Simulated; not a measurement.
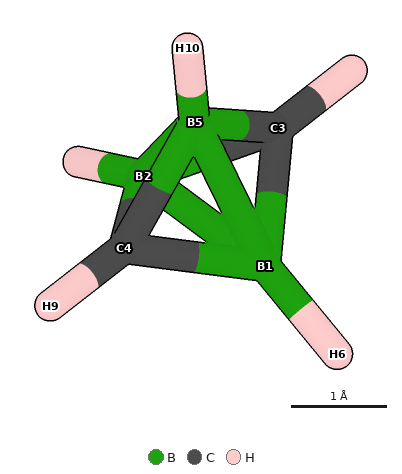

*The structure as given in the input (stick view, seen at a tilt; atoms are numbered from 1 in the order of the input).*

Run report: C2H5B3, single-point calculation

- system: C2H5B3 (closo-1,5-C2B3), multiplicity 3
- method: UKS PBE/def2-SVP

Some settings of this run were made unusual or wrong on purpose. The geometry comes from this level: PBE0-D4/def2-SVP. Figures and captions count atoms from 1; the log counts them from 0 in places.

**Input**
```yaml
crystal:
  periodic: [false, false, false]
  atoms:
    - {symbol: B, position_ang: [0.124452, 0.672544, 0.815764]}
    - {symbol: B, position_ang: [0.664026, -0.823857, -0.116698]}
    - {symbol: C, position_ang: [0.684191, 0.641112, -0.632916]}
    - {symbol: C, position_ang: [-0.684193, -0.641109, 0.632917]}
    - {symbol: B, position_ang: [-0.788477, 0.151307, -0.699070]}
    - {symbol: H, position_ang: [0.264457, 1.429220, 1.733621]}
    - {symbol: H, position_ang: [1.411138, -1.750789, -0.247999]}
    - {symbol: H, position_ang: [1.340196, 1.255814, -1.239784]}
    - {symbol: H, position_ang: [-1.340196, -1.255808, 1.239791]}
    - {symbol: H, position_ang: [-1.675586, 0.321565, -1.485626]}
basis:
  gaussian: {orbitals: def2-SVP, final_grid: {core_spheres: 1, valence_spheres: 1, degree: 1}}
magnetization: {spin_polarized: true, initial_magnetization: 2}
hamiltonian: {xc: {name: PBE}}
scf: {omitted_lower_state_checks: [starts]}
output: {forces: true}
```

Launch command:
```bash
dft run in.yaml --threads 2 --pin off --events-out ev --progress --plain --max-ram 4352MiB
```

**Output**
```
Functional definition: PBE
  name "PBE"
  cite "Perdew, Burke & Ernzerhof, Phys. Rev. Lett. 77, 3865 (1996) doi:10.1103/PhysRevLett.77.3865"
  parent pbe
  parameter kappa = 0.804
  parameter beta = 0.06672455060314922
  exchange = pbe_x(kappa = kappa, mu = beta*pi^2/3)
  correlation = pbe_c(beta = beta)
these checks for a lower state are left out or cut short: starts
1068 factors; their error is unknown
mean field evaluation 1: about -4155.0751 eV, gradient 4.8e1 eV
mean field evaluation 2: about -4114.7183 eV, gradient 9.5e1 eV
mean field evaluation 4: about -4161.7400 eV, gradient 2.8e1 eV
mean field evaluation 8: about -4169.2030 eV, gradient 5.4e-1 eV
mean field evaluation 16: about -4152.0594 eV, gradient 2.4e0 eV
mean field evaluation 32: about -4152.4528 eV, gradient 1.3e-2 eV
mean field -4152.45277366 eV, -152.5998247983 hartree, gradient 1.7e-6 eV, S^2 2.084860; 0 other end points of the search recorded, 0 dependent functions left out
the calculation of the forces begins
reference -4152.45290202 eV, -152.5998295155 hartree; 17, 15 occupied and 78, 80 virtual orbitals, 1068 factors
Total energy: -4152.45290202 eV, -152.5998295155 hartree
Atom 0 at     0.124452     0.672544     0.815764 Å, force    -1.802644    -9.744481   -11.820816 eV/Å
Atom 1 at     0.664026    -0.823857    -0.116698 Å, force   -27.870790    26.649858    -3.134841 eV/Å
Atom 2 at     0.684191     0.641112    -0.632916 Å, force   -17.202640   -20.612906     8.391055 eV/Å
Atom 3 at    -0.684193    -0.641109     0.632917 Å, force    15.191369     9.741433   -21.577260 eV/Å
Atom 4 at    -0.788477     0.151307    -0.699070 Å, force    30.482674   -12.529098    20.263856 eV/Å
Atom 5 at     0.264457     1.429220     1.733621 Å, force    -0.951398    -5.142333    -6.237978 eV/Å
Atom 6 at     1.411138    -1.750789    -0.247999 Å, force     6.040723     3.059591     9.629887 eV/Å
Atom 7 at     1.340196     1.255814    -1.239784 Å, force    -2.636186    -2.892065     1.732299 eV/Å
Atom 8 at    -1.340196    -1.255808     1.239791 Å, force     2.447219     1.871191    -2.970460 eV/Å
Atom 9 at    -1.675586     0.321565    -1.485626 Å, force    -3.698328     9.598810     5.724257 eV/Å
Dipole moment:     0.138451     0.748227     0.907565 e Å
Checks for a lower state left out: starts
```

**Outcome**

```csv
quantity,value
outcome,converged
total energy,−4152.4529 eV
⟨S²⟩,2.085
SCF solution under orbital rotations,stable
largest force (length of the vector),38.689 eV/Å
dipole moment,5.69 D
hardware,"2 threads of Arm Neoverse N1, 23 GiB of memory available, shared host"
wall time,3.7 s (CPU time 6.8 s)
peak memory,0.36 GiB
```

**What went wrong**

The input was spoiled on purpose: grid. The run converged all the same; its numbers are those of the faulty input and shouldn't be used.
